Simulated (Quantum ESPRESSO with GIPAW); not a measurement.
# Why O(2) and O(1) differ in the NMR of SrAl₂B₂O₇

SrAl₂B₂O₇ in the trigonal space group R32. Shieldings were computed by the GIPAW method with PBEsol in Quantum ESPRESSO, with the atoms as given. The method adds up four parts: the currents of the core electrons, of the valence electrons as smooth waves, and two corrections for what these waves miss close to the nucleus, one diamagnetic and one paramagnetic.

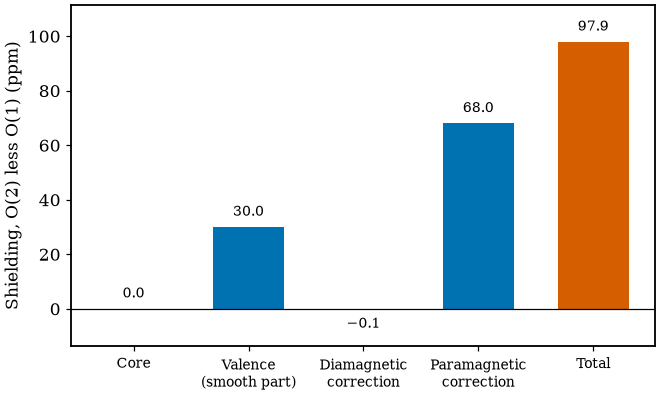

| site | neighbours | core | valence | diamagnetic corr. | paramagnetic corr. | shielding (ppm) |
| --- | --- | --- | --- | --- | --- | --- |
| O(1) | the bridge Al–O–B (angle 138°) | 270.5 | 42.2 | 18.3 | −177.9 | 153.1 |
| O(2) | the bridge Al–O–Al (angle 180°) | 270.5 | 72.2 | 18.2 | −109.9 | 251.0 |

O(2) is shielded by 97.9 ppm more than O(1). Most of this, 68.0 ppm, comes from the paramagnetic correction. The core part is that of the free atom and so the same on both. Paramagnetic currents need empty states that the field can mix in, so they answer to bonding far more than diamagnetic ones do.

Wall times in the study that this comes from, which may hold more runs than are used here (PBEsol, SrAl2B2O7, 12 atoms, k-mesh 4×4×4, cutoff 55 Ry), all on 4 MPI ranks of Arm Neoverse V2, shared host:

| program | run | wall time |
| --- | --- | --- |
| Quantum ESPRESSO's pw.x | SCF | 3.3 min |
| Quantum ESPRESSO's gipaw.x | NMR shieldings | 26 min |

Each time is that of one step. Some steps read the files of earlier runs, which need not all be listed here.

[This study's Quantum ESPRESSO runs used a patched development version (8.0dev).]
